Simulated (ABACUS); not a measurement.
Band-structure run, with input and output: Si (part 1 of 2)

Si (Fd-3m, 2 atoms in the cell), computed with Kohn-Sham DFT of a periodic cell, LDA, PseudoDojo NC SR 0.4.1 LDA stringent, no spin polarisation (ABACUS 3.10.1).

The structure derives from a Materials Project entry.

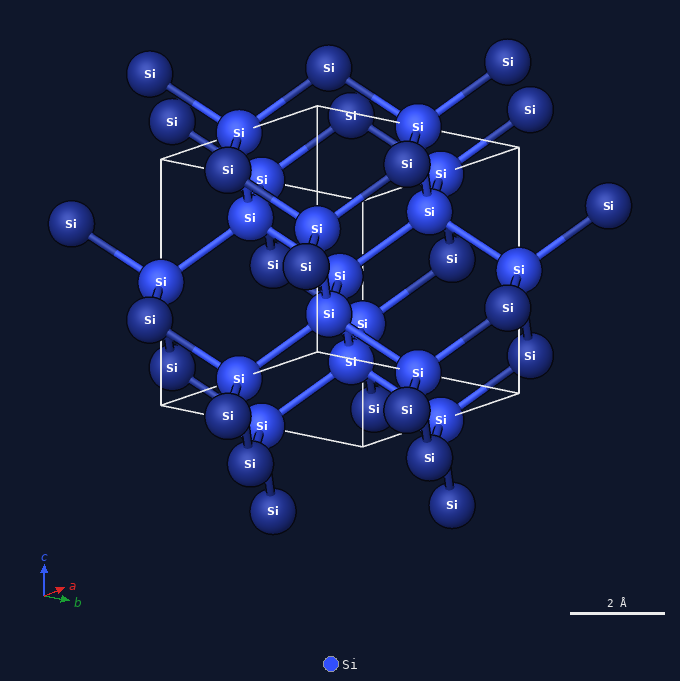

The structure (ball-and-stick view of the cell 4 times as large as that of the calculation, set on its symmetry axes, seen at an oblique angle; neighbours outside the cell are drawn fainter). Near neighbours in the crystal (not all of them lie inside the picture): Si has 4 Si at 2.36 Å.

Input
```python
"""ABACUS run from a structure file: ASE reads it, the script writes STRU, KPT and INPUT."""
import re
import subprocess
from ase.io import read
from ase.units import Bohr

atoms = read("Si.cif")
atoms = atoms[(-atoms.numbers).argsort(kind="stable")]  # ABACUS lists atoms element by element
pseudo = {'Si': 'Si.upf'}
orbital = {}
magmoms = None
kmesh = [6, 6, 6]
params = {
    'suffix': 'Si',
    'calculation': 'scf',
    'basis_type': 'pw',
    'pseudo_dir': './',
    'symmetry': 1,
    'dft_functional': 'pz',
    'ecutwfc': 33,
    'pseudo_rcut': 10,
    'nspin': 1,
    'nbands': 14,
    'ks_solver': 'dav',
    'smearing_method': 'fd',
    'smearing_sigma': 0.00367493,
    'scf_thr': 1e-08,
    'scf_nmax': 100,
    'mixing_type': 'broyden',
    'mixing_beta': 0.7,
    'cal_force': 1,
    'cal_stress': 1,
    'out_chg': 1,
    'out_pot': 2,
    'out_elf': 1,
}

symbols = atoms.get_chemical_symbols()
elements = list(dict.fromkeys(symbols))
lines = ["ATOMIC_SPECIES"] + [f"{e} {atoms.get_masses()[symbols.index(e)]:.4f} {pseudo[e]}" for e in elements]
if orbital:
    lines += ["", "NUMERICAL_ORBITAL"] + [orbital[e] for e in elements]
lines += ["", "LATTICE_CONSTANT", f"{1 / Bohr:.10f}", "", "LATTICE_VECTORS"]
lines += [" ".join(f"{x:.10f}" for x in v) for v in atoms.cell]
lines += ["", "ATOMIC_POSITIONS", "Direct"]
for e in elements:
    lines += ["", e, "0.0", str(symbols.count(e))]
    for i, p in enumerate(atoms.get_scaled_positions(wrap=False)):
        if symbols[i] == e:
            mag = "" if magmoms is None else " mag " + " ".join(str(x) for x in (magmoms[i] if isinstance(magmoms[i], list) else [magmoms[i]]))
            lines.append(" ".join(f"{x:.10f}" for x in p) + " 1 1 1" + mag)
open("STRU", "w").write("\n".join(lines) + "\n")
open("KPT", "w").write("K_POINTS\n0\nGamma\n%d %d %d 0 0 0\n" % tuple(kmesh))
open("INPUT", "w").write("INPUT_PARAMETERS\n" + "".join(f"{k:<20s}{v}\n" for k, v in params.items()))

done = subprocess.run(['mpirun', '-np', '4', 'abacus'])
if done.returncode:
    raise SystemExit(done.returncode)
log = open("OUT.Si/running_scf.log").read()
print("final energy (eV):", re.findall(r"FINAL_ETOT_IS (\S+)", log))
```

File Si.cif
```
data_Si
_cell_length_a 3.84927886
_cell_length_b 3.84927886
_cell_length_c 3.84927886
_cell_angle_alpha 60.00000000
_cell_angle_beta 60.00000000
_cell_angle_gamma 60.00000000
_space_group_name_H-M_alt 'P1'
_space_group_name_Hall 'P 1'
_space_group_IT_number 1
loop_
_space_group_symop_operation_xyz
'x,y,z'
loop_
_atom_site_label
_atom_site_type_symbol
_atom_site_symmetry_multiplicity
_atom_site_Wyckoff_symbol
_atom_site_fract_x
_atom_site_fract_y
_atom_site_fract_z
_atom_site_occupancy
Si1 Si 1 a 0.5000000000 0.5000000000 0.5000000000 1
Si2 Si 1 a 0.7500000000 0.7500000000 0.7500000000 1
```

File INPUT
```
INPUT_PARAMETERS
suffix              Si
calculation         scf
basis_type          pw
pseudo_dir          ./
symmetry            1
dft_functional      pz
ecutwfc             33
pseudo_rcut         10
nspin               1
nbands              14
ks_solver           dav
smearing_method     fd
smearing_sigma      0.00367493
scf_thr             1e-08
scf_nmax            100
mixing_type         broyden
mixing_beta         0.7
cal_force           1
cal_stress          1
out_chg             1
out_pot             2
out_elf             1
```

File STRU
```
ATOMIC_SPECIES
Si 28.0850 Si.upf

LATTICE_CONSTANT
1.8897261258

LATTICE_VECTORS
3.8492788600 0.0000000000 0.0000000000
1.9246394300 3.3335732790 0.0000000000
1.9246394300 1.1111910930 3.1429230282

ATOMIC_POSITIONS
Direct

Si
0.0
2
0.5000000000 0.5000000000 0.5000000000 1 1 1
0.7500000000 0.7500000000 0.7500000000 1 1 1
```

File KPT
```
K_POINTS
0
Gamma
6 6 6 0 0 0
```

Launch command:
```bash
OMP_NUM_THREADS=1 python run_abacus.py > log
```

The program's output
```
ABACUS v3.10.1

               Atomic-orbital Based Ab-initio Computation at UStc

 ------------------------------------------------------------------------------------

 READING GENERAL INFORMATION
                           global_out_dir = OUT.Si/
                           global_in_card = INPUT
                               pseudo_dir = ./
                              orbital_dir =
                                    DSIZE = 4
                                    GSIZE = 1

 READING UNITCELL INFORMATION
                                    ntype = 1
                  lattice constant (Bohr) = 1.88973
              lattice constant (Angstrom) = 1

 READING ATOM TYPE 1
                               atom label = Si
                      L=0, number of zeta = 1
                      L=1, number of zeta = 1
                      L=2, number of zeta = 1
             number of atom for this type = 2

                        TOTAL ATOM NUMBER = 2
DIRECT COORDINATES
    atom                   x                   y                   z     mag                  vx                  vy                  vz
taud_Si1            0.5000000000        0.5000000000        0.5000000000  0.0000        0.0000000000        0.0000000000        0.0000000000
taud_Si2            0.7500000000        0.7500000000        0.7500000000  0.0000        0.0000000000        0.0000000000        0.0000000000

                          Volume (Bohr^3) = 272.157
                             Volume (A^3) = 40.3295

 Lattice vectors: (Cartesian coordinate: in unit of a_0)
             +3.84928                  +0                  +0
             +1.92464            +3.33357                  +0
             +1.92464            +1.11119            +3.14292
 Reciprocal vectors: (Cartesian coordinate: in unit of 2 pi/a_0)
            +0.259789           -0.149989           -0.106058
                   -0           +0.299978           -0.106058
                   +0                  -0           +0.318175
 The esolver type has been set to : ksdft_pw

                PAO radial cut off (Bohr) = 10

 Read in pseudopotential file is Si.upf
                     pseudopotential type = NC
          exchange-correlation functional = SLAPWNOGXNOGC
                 nonlocal core correction = 1
                        valence electrons = 4
                                     lmax = 2
                           number of zeta = 2
                     number of projectors = 6
                           L of projector = 0
                           L of projector = 0
                           L of projector = 1
                           L of projector = 1
                           L of projector = 2
                           L of projector = 2
 XC functional updated to : pz
          exchange-correlation functional = PZ
     initial pseudo atomic orbital number = 8

 SETUP THE ELECTRONS NUMBER
            electron number of element Si = 4
      total electron number of element Si = 8
            AUTOSET number of electrons:  = 8
                           occupied bands = 4
                                   NBANDS = 14
                                   NLOCAL = 18

 SETUP THE PLANE WAVE BASIS
 energy cutoff for charge/potential (unit:Ry) = 132
            fft grid for charge/potential = [ 27, 27, 27 ]
                        fft grid division = [ 1, 1, 1 ]
        big fft grid for charge/potential = [ 27, 27, 27 ]
                                     nbxx = 5103
                                     nrxx = 5103

 SETUP PLANE WAVES FOR CHARGE/POTENTIAL
                    number of plane waves = 6879
                         number of sticks = 475

 PARALLEL PW FOR CHARGE/POTENTIAL
     PROC   COLUMNS(POT)             PW
        1            119           1721
        2            118           1718
        3            119           1720
        4            119           1720
 --------------- sum -------------------
        4            475           6879
                            number of |g| = 120
                                  max |g| = 11.8783
                                  min |g| = 0

----------- Double Check Mixing Parameters Begin ------------
mixing_type: broyden
mixing_beta: 0.7
mixing_gg0: 1
mixing_gg0_min: 0.1
mixing_ndim: 8
----------- Double Check Mixing Parameters End ------------

 LATTICE VECTORS: (CARTESIAN COORDINATE: IN UNIT OF A0)
             +3.84928                  +0                  +0
             +1.92464            +3.33357                  +0
             +1.92464            +1.11119            +3.14292
                       right hand lattice = 1
                                   NORM_A = 3.84928
                                   NORM_B = 3.84928
                                   NORM_C = 3.84928
                           ALPHA (DEGREE) = 60
                           BETA  (DEGREE) = 60
                           GAMMA (DEGREE) = 60

 The lattice vectors have been changed (STRU_SIMPLE.cif)

(for optimal symmetric configuration:)
                             BRAVAIS TYPE = 3
                     BRAVAIS LATTICE NAME = 03. Cubic F (face-centered)
                                    ibrav = 3
                                    IBRAV = 3
                                  BRAVAIS = FACE CENTERED CUBIC
                       LATTICE CONSTANT A = 5.4437
Original cell was already a primitive cell.
                        ROTATION MATRICES = 48
              PURE POINT GROUP OPERATIONS = 24
                   SPACE GROUP OPERATIONS = 48
                                       C2 = 3
                                       C3 = 8
                                       C4 = 0
                                       C6 = 0
                                       S1 = 6
                                       S3 = 0
                                       S4 = 6
                                       S6 = 0
                              POINT GROUP = T_d
               POINT GROUP IN SPACE GROUP = O_h

 SETUP K-POINTS
                                    nspin = 1
                   Input type of k points = Monkhorst-Pack(Gamma)
                                   nkstot = 216
                       right hand lattice = 1
(for reciprocal lattice: )
                             BRAVAIS TYPE = 2
                     BRAVAIS LATTICE NAME = 02. Cubic I (body-centered)
                                    ibrav = 2
                       right hand lattice = 1
(for k-lattice: )
                             BRAVAIS TYPE = 2
                     BRAVAIS LATTICE NAME = 02. Cubic I (body-centered)
                                    ibrav = 2
                       right hand lattice = 1
                        ROTATION MATRICES = 48
                               nkstot_ibz = 16
K-POINTS REDUCTION ACCORDING TO SYMMETRY
     IBZ    DIRECT_X    DIRECT_Y    DIRECT_Z  WEIGHT  ibz2bz
       1  0.00000000  0.00000000  0.00000000  0.0046       0
       2  0.16666667  0.16666667  0.16666667  0.0370       1
       3  0.33333333  0.33333333  0.33333333  0.0370       2
       4  0.50000000  0.50000000  0.50000000  0.0185       3
       5  0.16666667  0.16666667  0.00000000  0.0278       7
       6  0.33333333  0.33333333  0.16666667  0.1111       8
       7  0.50000000  0.50000000  0.33333333  0.1111       9
       8  0.50000000  0.33333333  0.33333333  0.1111      10
       9  0.33333333  0.16666667  0.16666667  0.0556      11
      10  0.33333333  0.33333333  0.00000000  0.0278      14
      11  0.50000000  0.50000000  0.16666667  0.1111      15
      12 -0.33333333  0.33333333  0.33333333  0.0556      16
      13  0.50000000  0.50000000  0.00000000  0.0139      21
      14  0.50000000  0.33333333  0.16666667  0.1111      51
      15  0.50000000  0.33333333 -0.33333333  0.1111      52
      16  0.50000000  0.33333333 -0.16666667  0.0556      58

                               nkstot now = 16
[... K-POINTS DIRECT COORDINATES: 16 rows ...]

           k-point number in this process = 16
       minimum distributed K point number = 16
[... stars of the k points ...]

[... K-POINTS CARTESIAN COORDINATES: 16 rows ...]

[... K-POINTS DIRECT COORDINATES: 16 rows ...]
```
